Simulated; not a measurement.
# Relaxation around a W vacancy in Na₂WO₄

A W vacancy in Na₂WO₄, a crystal with space group Fd3̄m: charge state −1, in a supercell of 55 atoms whose total spin moment was set to 3 μB. The atoms were relaxed with PBEsol.

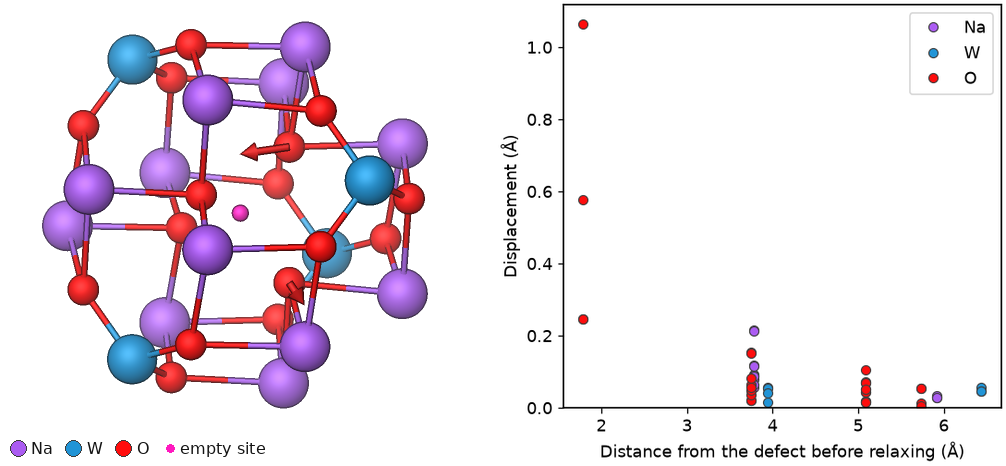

Left: the surroundings of the defect before relaxing, with arrows that show the displacements. Right: how far each atom moves.

The nearest neighbours of the empty site are four O. Some of them move toward it and others away: O from 1.79 Å to 1.27–2.36 Å. The largest displacement is 1.06 Å; beyond 4.6 Å, half the shortest distance between a defect and its periodic image, no atom moves by more than 0.11 Å.

The run (relaxation of atoms, PBEsol, spin-polarised, Na16W7O32, 55 atoms, charge -1, k-mesh 1×1×1, cutoff 420 eV) took 6.2 min on 4 threads of Arm Neoverse N1, shared host.
